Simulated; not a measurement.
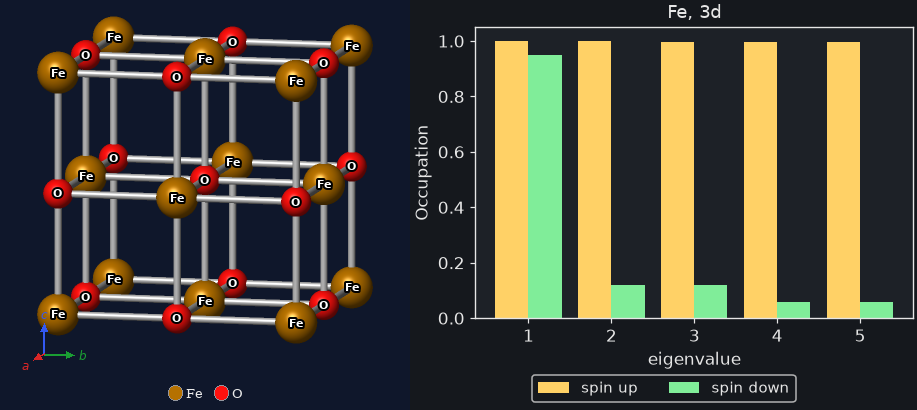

Eigenvalues of the local occupation matrix of the d shell (Löwdin-orthogonalised atomic projectors). The structure is drawn too.

The material is FeO, space group Fm-3m (No. 225), 2 atoms in the cell, FeO type.

Level of theory: DFT PBE+U, scalar-relativistic, plane waves, PAW, Ueff = 3 eV on Fe d, spin-polarised, 12×12×12 k mesh.

**How many states of the shell are filled, counting eigenvalues over 0.6?**

Counting eigenvalues over 0.6 as filled, Fe has 6 filled d states (d⁶), 5 up and 1 down, high spin; the eigenvalues sum to 6.3. The small eigenvalues come from mixing with neighbours' orbitals.

The cell is at 10 GPa in this functional. Open shells can settle in several states, and this one need not be the lowest.

Time and hardware: the PBE+U single point behind this (2 atoms in its input) took 22 s of wall time on 4 threads of Arm Neoverse N1, with a peak memory of 0.82 GiB. The host was shared, so the time is rough. The program was a development build.
